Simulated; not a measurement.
## CaO (Fm-3m): Sn_Ca, q = 0

Aim: the structure, spin and electronic states of Sn_Ca in CaO (Fm-3m) with charge 0. The model is a cell of 54 host atoms with 1 Ca taken out and 1 Sn put in.

Main program and level: unnamed code; plane-wave PAW DFT, r2SCAN; relaxation and single points of a defect supercell.

### 1. Starting point

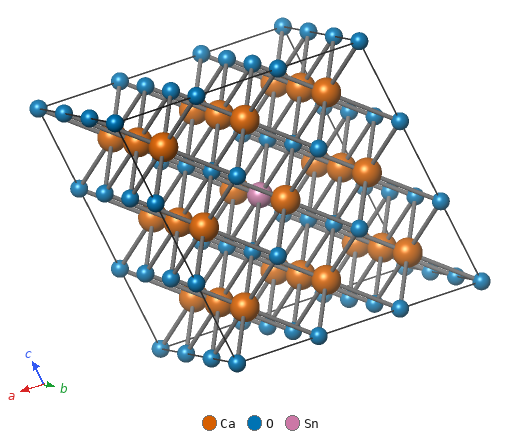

Start, viewed from a free direction; calcium orange, oxygen blue, tin pink. Bonds to atoms that aren't drawn are left out. Some periodic images of atoms are drawn too.

The cell holds 54 atoms: 26 Ca, 27 O and 1 Sn. Cell: a = 10.173 Å, b = 10.173 Å, c = 10.173 Å, α = 60.0°, β = 60.0°, γ = 60.0°. It derives from CaO (space group Fm-3m). Nearest the centre at fractional (0.667, 0.667, 0.333): Sn51 at 0.00 Å, O28 at 2.40 Å, O44 at 2.40 Å, O32 at 2.40 Å, O34 at 2.40 Å, O46 at 2.40 Å, O50 at 2.40 Å, Ca21 at 3.39 Å.

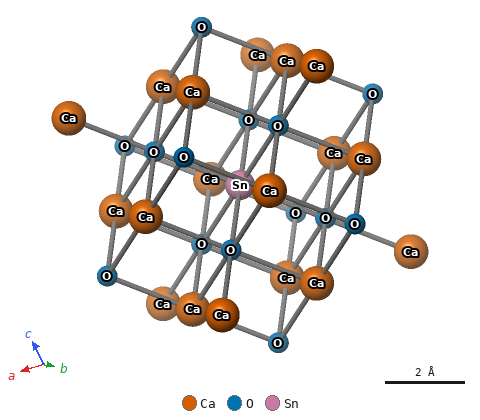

The atoms within 5 Å of the centre.

Structure file:

```xyz
54
Lattice="0.0000 7.1931 7.1931 7.1931 0.0000 7.1931 7.1931 7.1931 0.0000" Properties=species:S:1:pos:R:3 pbc="T T T"
Ca    0.0000    0.0000    0.0000
O     2.3977    2.3977    2.3977
Ca    2.3977    2.3977    0.0000
O     4.7954    4.7954    2.3977
Ca    4.7954    4.7954    0.0000
O     7.1931    7.1931    2.3977
Ca    2.3977    0.0000    2.3977
O     4.7954    2.3977    4.7954
Ca    4.7954    2.3977    2.3977
O     7.1931    4.7954    4.7954
Ca    7.1931    4.7954    2.3977
O     9.5908    7.1931    4.7954
Ca    4.7954    0.0000    4.7954
O     7.1931    2.3977    7.1931
Ca    7.1931    2.3977    4.7954
O     9.5908    4.7954    7.1931
Ca    9.5908    4.7954    4.7954
O    11.9885    7.1931    7.1931
Ca    0.0000    2.3977    2.3977
O     2.3977    4.7954    4.7954
Ca    2.3977    4.7954    2.3977
O     4.7954    7.1931    4.7954
Ca    4.7954    7.1931    2.3977
O     7.1931    9.5908    4.7954
Ca    2.3977    2.3977    4.7954
O     4.7954    4.7954    7.1931
Ca    4.7954    4.7954    4.7954
O     7.1931    7.1931    7.1931
Ca    7.1931    7.1931    4.7954
O     9.5908    9.5908    7.1931
Ca    4.7954    2.3977    7.1931
O     7.1931    4.7954    9.5908
Ca    7.1931    4.7954    7.1931
O     9.5908    7.1931    9.5908
Ca    9.5908    7.1931    7.1931
O    11.9885    9.5908    9.5908
Ca    0.0000    4.7954    4.7954
O     2.3977    7.1931    7.1931
Ca    2.3977    7.1931    4.7954
O     4.7954    9.5908    7.1931
Ca    4.7954    9.5908    4.7954
O     7.1931   11.9885    7.1931
Ca    2.3977    4.7954    7.1931
O     4.7954    7.1931    9.5908
Ca    4.7954    7.1931    7.1931
O     7.1931    9.5908    9.5908
Ca    7.1931    9.5908    7.1931
O     9.5908   11.9885    9.5908
Ca    4.7954    4.7954    9.5908
O     7.1931    7.1931   11.9885
Sn    7.1931    7.1931    9.5908
O     9.5908    9.5908   11.9885
Ca    9.5908    9.5908    9.5908
O    11.9885   11.9885   11.9885
```

The host's dielectric constants go in as inputs: 3.85 for the electrons alone, 16.67 with the ions, computed on the host (DFPT, PBEsol, on the r2SCAN cell), and a cell off the functional's own equilibrium shifts the ionic part.

The cell's shortest repeat is 10.2 Å.

### 2. Relaxing the atoms, r2SCAN

Random displacements of about 0.05 Å break the site symmetry at the start, so that the relaxation can reach a distorted minimum if there is one. Forces are taken at one point at (¼, ¼, ¼).

q0.relax/input.yaml reads:

```yaml
crystal:
  lattice:
    - [0.0, 2.39769239, 2.39769239]
    - [2.39769239, 0.0, 2.39769239]
    - [2.39769239, 2.39769239, 0.0]
  atoms:
    - { symbol: Ca, position: [0.0, 0.0, 0.0] }
    - { symbol: O, position: [0.5, 0.5, 0.5] }
  supercell: [3, 3, 3]
  defects: [{ substitution: { at: 50, symbol: Sn } }]
basis:
  ecutwfc: 500
  xc_grid: 2
hamiltonian:
  xc: r2scan
  pseudopotentials: { kind: paw, paw: { folder: soft_1 } }
kpoints:
  mp_grid: { grid: [1, 1, 1], shift: [0.25, 0.25, 0.25] }
scf:
  occupations: { method: fixed }
  max_iter: 100
output:
  forces: true
  charged_corrections: { epsilon: 3.85, static_epsilon: 16.67 }
relax:
  f_tol: 0.02
  max_steps: 80
  random_displacement: { amplitude: 0.05, seed: 3676 }
checkpoint:
  write: "../q0.relax.run"
  compress: false
  write_wavefunctions: true
  write_every: 100000
```

Command:

```
> dft run input.yaml --threads 4 --pin off --max-ram 15073MiB --backend cpu --events-out ev --progress --plain --runs-dir out
```

Numbers of over 12 decimals in the logs are rounded to 6 here.

The log of the run:

```text
[... repeated set-up lines and file paths are left out, and long positions are rounded to six places ...]
Engine: dft, aarch64-unknown-linux-gnu
Pseudopotentials: kind: paw
Pseudopotential: Ca, paw, valence charge 10, recommended cutoff 500 eV (meta_gga), soft_1/Ca.paw
Pseudopotential: O, paw, valence charge 6, recommended cutoff 500 eV (meta_gga), soft_1/O.paw
Pseudopotential: Sn, paw, valence charge 14, recommended cutoff 500 eV (meta_gga), soft_1/Sn.paw
Functional definition: r2SCAN
  parameter k0 = 0.174
  parameter k1 = 0.065
  parameter a1 = 4.9479
  exchange = r2scan_x(k0 = k0, k1 = k1, a1 = a1)
  correlation = r2scan_c
Crystal: 54 atoms, lattice volume = 744.345 Å³
Basis set: ecut = 500 eV, 18883 PW (Γ), exchange–correlation on 150×150×150 points (8 copies of the dense FFT grid, shifted against one another)
Bands: 272, of which v1, the nominal top of the filled ones, is band 218 counted from 1 (217 counted from 0)
Symmetry: 1 space group operations
k-points: 1
Non-local potential: Ca, projectors of the file, l = 0: 3, l = 1: 2, l = 2: 2
Non-local potential: O, projectors of the file, l = 0: 2, l = 1: 2, l = 2: 1
Non-local potential: Sn, projectors of the file, l = 0: 2, l = 1: 2, l = 2: 2, l = 3: 1
PAW form: soft (Blöchl's): semilocal exchange-correlation on the pseudo side does not see the compensation charge
PAW frozen core: Ca, regenerated for the run's functional (the file was generated under x = pbe(κ = 0.804, μ = 0.219515), c = pbe(β = 0.066725))
PAW frozen core: O, regenerated for the run's functional (the file was generated under x = pbe(κ = 0.804, μ = 0.219515), c = pbe(β = 0.066725))
PAW frozen core: Sn, regenerated for the run's functional (the file was generated under x = pbe(κ = 0.804, μ = 0.219515), c = pbe(β = 0.066725))
PAW one-centre angular grid: Ca, 302 points (default); XC on 160 Gauss nodes
PAW one-centre angular grid: O, 302 points (default); XC on 160 Gauss nodes
PAW one-centre angular grid: Sn, 590 points (default); XC on 160 Gauss nodes
Initial density: superposition of atomic densities (chi_scale 0.1, normalization cell, long waves kept (reshape's long-wave potential 0.21 eV rms))
Initial wavefunctions: pseudopotential atomic-orbital guess
Functional: x = r2scan, c = r2scan; τ floored in thin density (d = 2e-4 eV/Å³)
SCF iter   1: F=—  HF=-68858.454606 eV  |F-HF|=—  |Δ(HF+E_count)|=         —  Δρ=9.14e-2  dr2=7.58e1  dr2_τ=1.42e0  ethr=3.10e-3  ⟨swp⟩=9.0  Hψ=1153  notcnv=0  defer=54
preconditioner: auto → Resta (q_TF=auto, 2.496 Å⁻¹)  ε∞=3.1  [insulator: Δε(μ)=0.043 eV  Ē_g=18.213 eV  n_scr=180 (ndim 8)  ℏωp=26.7 eV  f_vac=0.000  ε∞_Penn≈3.1]
SCF iter   2: F=—  HF=-68851.483954 eV  |F-HF|=—  |Δ(HF+E_count)|=    6.97e0  Δρ=4.21e-2  dr2=1.40e1  dr2_τ=2.16e0  ethr=3.10e-3  ⟨swp⟩=6.0  Hψ=582  notcnv=0  defer=51
SCF iter   3: F=—  HF=-68850.408938 eV  |F-HF|=—  |Δ(HF+E_count)|=    1.08e0  Δρ=1.85e-2  dr2=2.65e0  dr2_τ=1.81e-1  ethr=3.10e-3  ⟨swp⟩=2.0  Hψ=404  notcnv=0  defer=51
SCF iter   4: F=—  HF=-68851.406940 eV  |F-HF|=—  |Δ(HF+E_count)|=   9.98e-1  Δρ=5.54e-3  dr2=2.27e-1  dr2_τ=1.70e-2  ethr=6.07e-4  ⟨swp⟩=2.0  Hψ=491  notcnv=0  defer=52
SCF iter   5: F=—  HF=-68851.470793 eV  |F-HF|=—  |Δ(HF+E_count)|=   6.39e-2  Δρ=1.72e-3  dr2=1.73e-2  dr2_τ=2.01e-3  ethr=5.21e-5  ⟨swp⟩=5.0  Hψ=361  notcnv=0  defer=52
SCF iter   6: F=—  HF=-68851.473853 eV  |F-HF|=—  |Δ(HF+E_count)|=   3.06e-3  Δρ=5.44e-4  dr2=1.73e-3  dr2_τ=2.27e-4  ethr=3.98e-6  ⟨swp⟩=2.0  Hψ=424  notcnv=0  defer=52
SCF iter   7: F=—  HF=-68851.475558 eV  |F-HF|=—  |Δ(HF+E_count)|=   1.71e-3  Δρ=3.28e-4  dr2=6.55e-4  dr2_τ=8.05e-5  ethr=3.98e-7  ⟨swp⟩=3.0  Hψ=338  notcnv=0  defer=52
SCF iter   8: F=—  HF=-68851.475499 eV  |F-HF|=—  |Δ(HF+E_count)|=   5.98e-5  Δρ=6.20e-5  dr2=2.38e-5  dr2_τ=2.42e-6  ethr=1.50e-7  ⟨swp⟩=2.0  Hψ=332  notcnv=0  defer=52
SCF iter   9: F=-68851.475506 eV  HF=-68851.475509 eV  |F-HF|=3.07e-6  |Δ(HF+E_count)|=   1.08e-5  Δρ=2.82e-5  dr2=5.16e-6  dr2_τ=5.07e-7  ethr=2.29e-9  ⟨swp⟩=5.0  Hψ=794  notcnv=0
SCF 1 converged in 9 iterations: F = -68851.475506 eV  dr2 = 5.16e-6
  greatest PAW one-centre occupation: 0.995 electrons in one spin orbital (limit 2), on the Ca atom at site 34 (counted from 0), in its partial waves of l = 0
relax step   1: F+E_penalty+E_count = -68851.47550626 eV  Δ(F+E_penalty+E_count) = +0.000e0 eV  max|allowed force component| = 1.277e0 eV/Å  Δτ_max = 0.0000 Å  (9 SCF iters, dr2 threshold 1.00e-5 eV, accepted)
[... the SCF cycles and remarks between the steps are left out from here to the last step ...]
relax step   2: F+E_penalty+E_count = -68851.39752121 eV  Δ(F+E_penalty+E_count) = +7.799e-2 eV  max|allowed force component| = 1.169e0 eV/Å  Δτ_max = 0.1926 Å  (7 SCF iters, dr2 threshold 1.00e-4 eV, rejected (line search))
relax step   3: F+E_penalty+E_count = -68852.22008561 eV  Δ(F+E_penalty+E_count) = -7.446e-1 eV  max|allowed force component| = 2.995e-1 eV/Å  Δτ_max = 0.0963 Å  (10 SCF iters, accepted)
relax step   4: F+E_penalty+E_count = -68852.27429295 eV  Δ(F+E_penalty+E_count) = -5.421e-2 eV  max|allowed force component| = 7.591e-3 eV/Å  Δτ_max = 0.0308 Å  (6 SCF iters, dr2 threshold 5.61e-6 eV, accepted)
iter 1 solved again at ethr=1.02e-9 eV; its pass at ethr=3.10e-3 eV (dr2=4.46e-6 eV) is discarded
SCF iter   1: F=—  HF=-68852.274295 eV  |F-HF|=—  |Δ(HF+E_count)|=         —  Δρ=2.83e-5  dr2=4.46e-6  dr2_τ=6.60e-7  ethr=1.02e-9  ⟨swp⟩=1.0  Hψ=664  notcnv=0  defer=45
SCF iter   2: F=—  HF=-68852.274295 eV  |F-HF|=—  |Δ(HF+E_count)|=   1.14e-7  Δρ=1.19e-5  dr2=7.16e-7  dr2_τ=1.94e-7  ethr=1.02e-9  ⟨swp⟩=2.0  Hψ=336  notcnv=0  defer=45
SCF iter   3: F=—  HF=-68852.274295 eV  |F-HF|=—  |Δ(HF+E_count)|=   1.28e-7  Δρ=6.43e-6  dr2=1.90e-7  dr2_τ=2.56e-8  ethr=1.64e-10  ⟨swp⟩=2.0  Hψ=336  notcnv=0  defer=45
SCF iter   4: F=-68852.274295 eV  HF=-68852.274295 eV  |F-HF|=1.98e-8  |Δ(HF+E_count)|=   1.93e-7  Δρ=2.39e-6  dr2=3.57e-8  dr2_τ=3.82e-9  ethr=2.29e-11  ⟨swp⟩=4.0  Hψ=794  notcnv=0
SCF 5 converged in 4 iterations: F = -68852.274295 eV  dr2 = 3.57e-8
relax step   5: F+E_penalty+E_count = -68852.27429538 eV  Δ(F+E_penalty+E_count) = -2.431e-6 eV  max|allowed force component| = 7.507e-3 eV/Å  Δτ_max = 0.0000 Å  (4 SCF iters, accepted)
NSCF: frozen V_eff on 1 k-points
the band table was solved once a step of the walk had ended and its energy, with any forces and stress, was formed, with the checks that follow a solve (1237 applications of the Hamiltonian). They found nothing against the state; [...]
iter 1 solved again at ethr=8.11e-12 eV; its pass at ethr=3.10e-3 eV (dr2=3.53e-8 eV) is discarded
SCF iter   1: F=—  HF=-68852.274295 eV  |F-HF|=—  |Δ(HF+E_count)|=         —  Δρ=2.39e-6  dr2=3.57e-8  dr2_τ=3.81e-9  ethr=8.11e-12  ⟨swp⟩=1.0  Hψ=755  notcnv=0
SCF iter   2: F=-68852.274295 eV  HF=-68852.274295 eV  |F-HF|=3.06e-10  |Δ(HF+E_count)|=   2.44e-9  Δρ=8.90e-7  dr2=5.42e-9  dr2_τ=1.22e-9  ethr=8.11e-12  ⟨swp⟩=3.0  Hψ=603  notcnv=0
SCF 6 converged in 2 iterations: F = -68852.274295 eV  dr2 = 5.42e-9
NSCF: frozen V_eff on 1 k-points
the band table was solved once a step of the walk had ended and its energy, with any forces and stress, was formed, with the checks that follow a solve (891 applications of the Hamiltonian). They found nothing against the state; [...]
SCF converged after 2 iterations
Free energy (F): -68852.274295 eV
Harris-Foulkes:  -68852.274295 eV  (|F-HF|=3.06e-10)
Internal energy: -68852.274295 eV  (E = F + TS)
E sigma→0 (E₀):  -68852.274295 eV
Fermi energy:    9.385910 eV
--- Per-component energies (eV) ---
  E_band       = -2974.272875
  E_kinetic    = 11435.742984
  E_local      = -24212.985132  (includes V_loc(G=0)·N_el)
  E_nonlocal   = 3871.569700
  E_hartree    = 8208.980896
  E_xc         = -5393.674328
  E_vxc        = -7602.063141  (∫ρ·V_xc dr)
  E_paw        = -31487.556665  (= ΣΔE_a)
  E_vpaw       = -3351.843343  (= ΣTr[D̂ρ^β])
  E_aug_tail   = 0.007384  (compensation charges beyond the density's cutoff)
  E_vtau       = 467.335929  (kinetic-family band-sum trace: ∫τ·v_τ [+ j·A + Jᵃ·Aᵃ] dr)
  E_ewald      = -31268.494743
  E_core_change = -5.864393  (= ΣΔE_core)
  E_smearing   = -0.000000  (= −TS)
  E_closure    = -0.000000  (closes the sum)
  Σ components = -68852.274295   (vs F -68852.274295, Δ=0.00e0)
--- Forces (eV/Å), atoms counted from 1 ---
  atom   1  Ca     0.00397128     0.00221262     0.00154204
  atom   2  O      0.00294418     0.00046039    -0.00050626
  [... 25 atoms left out ...]
  atom  28  O     -0.00092435     0.00238036    -0.00154922
  [... 3 atoms left out ...]
  atom  32  O      0.00303533    -0.00172346     0.00221300
  atom  33  Ca     0.00302898     0.00200025    -0.00187427
  atom  34  O      0.00538319    -0.00398435    -0.00064006
  atom  35  Ca     0.00269748     0.00074222    -0.00173466
  [... 8 atoms left out ...]
  atom  44  O     -0.00027956     0.00467570     0.00386019
  atom  45  Ca    -0.00126231    -0.00006208    -0.00692033
  atom  46  O     -0.00327728     0.00349617    -0.00462707
  [... 3 atoms left out ...]
  atom  50  O     -0.00267753    -0.00386150     0.00128007
  atom  51  Sn    -0.00721634    -0.00767850    -0.00012156
  [... 3 atoms left out ...]
  max |Σ_I F_I| component: 3.81e-2 eV/Å
--- Band table (eV) ---
  k-point 0: bands = ["-31.4626", "-31.4256", "-31.4116", "-31.4114", [... 264 left out ...] "16.0191", "16.0256", "16.0388", "16.0389"]
--- Relaxed structure (5 steps of the walk, 4 accepted, 0 SCFs on fresh bases) ---
  F+E_penalty+E_count = -68852.27429538 eV   max|allowed force component| = 7.507e-3 eV/Å
  atoms:
    - { symbol: Ca, position: [0.000785, 0.000940, -0.000989] }
    - { symbol: O, position: [0.166381, 0.166547, 0.167096] }
    [... 25 atoms left out ...]
    - { symbol: O, position: [0.493618, 0.494070, 0.506892] }
    [... 3 atoms left out ...]
    - { symbol: O, position: [0.492768, 0.840437, 0.160418] }
    - { symbol: Ca, position: [0.332348, 0.666908, 0.333427] }
    - { symbol: O, position: [0.494202, 0.838267, 0.505698] }
    - { symbol: Ca, position: [0.331796, 0.666439, 0.668084] }
    [... 8 atoms left out ...]
    - { symbol: O, position: [0.840313, 0.492896, 0.160157] }
    - { symbol: Ca, position: [0.666713, 0.332762, 0.333364] }
    - { symbol: O, position: [0.838260, 0.494361, 0.505870] }
    [... 3 atoms left out ...]
    - { symbol: O, position: [0.839183, 0.839403, 0.160739] }
    - { symbol: Sn, position: [0.666084, 0.666629, 0.335118] }
    [... 3 atoms left out ...]
```

Wall time 1.7 min (4 threads of Arm Neoverse V1, shared host); peak memory 1.9 GiB; 6.6 min of CPU time.

Step by step:

```csv
step,energy less that of the first step (eV),largest force component (eV/Å)
1,0.0000,1.2773
2,0.0780,1.1693
3,-0.7446,0.2995
4,-0.7988,0.0076
5,-0.7988,0.0075
```

Relaxation step 2 was tried and not accepted.

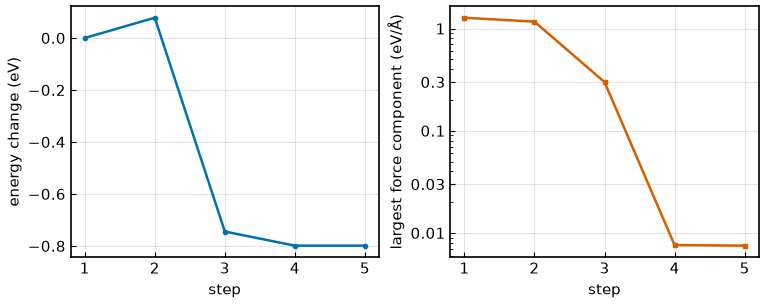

Energy and largest force along the relaxation.

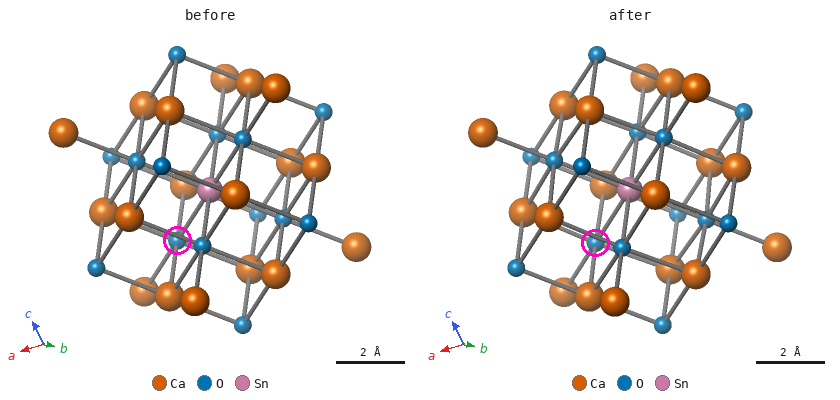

Before and after: the atoms that start within 5 Å of the centre. O44, which moves most, is ringed if it is among them.

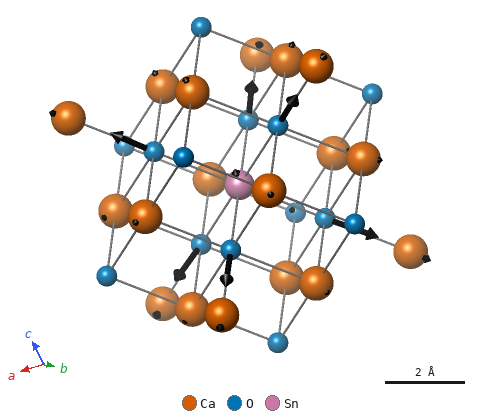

Displacements in the relaxation from the typed sites near the centre, exaggerated, the mean shift taken out; the longest in the cell stands for 0.10 Å.

The atoms that moved most (Å, from the sites as typed, ahead of the random displacement, the mean shift of all atoms taken out):

```csv
atom,dx,dy,dz,length
O44,-0.099,0.004,0.002,0.099
O32,0.005,-0.096,0.002,0.096
O50,0.000,0.000,0.088,0.088
O28,0.006,0.005,-0.086,0.086
O46,0.001,0.079,-0.002,0.079
O34,0.076,0.000,-0.004,0.076
Ca7,-0.018,-0.001,0.000,0.018
Ca19,-0.001,-0.017,0.000,0.017
```

The largest force component ends at 0.0075 eV/Å, within the tolerance of 0.02 eV/Å. The energy fell by 0.80 eV, counted from the randomly displaced start.

Neighbours of Sn51 at the end:

```csv
atom,distance (Å)
O34,2.462
O46,2.467
O28,2.482
O50,2.488
O32,2.503
O44,2.508
Ca53,3.388
Ca39,3.393
Ca35,3.394
Ca47,3.394
Ca15,3.395
Ca21,3.399
Ca9,3.401
Ca45,3.402
Ca33,3.402
Ca37,3.405
```

(Part 1 of 2 ends here.)

[Logs are printed without paths, hosts, clocks, repeated set-up lines and the standing remarks that a program may print on its own settings, such as how far it seeks lower states.]

[Hosts, paths, dates, database ids (printed as entryN), source tags and the programs' standing remarks are cut or masked in the printed files.]

[A defect's name tells the site on which it was built; relaxed atoms can leave that site.]

[For some hosts the program warned that the k-mesh of the response run may be too coarse for force constants and the static dielectric constant; such warnings are not shown here.]
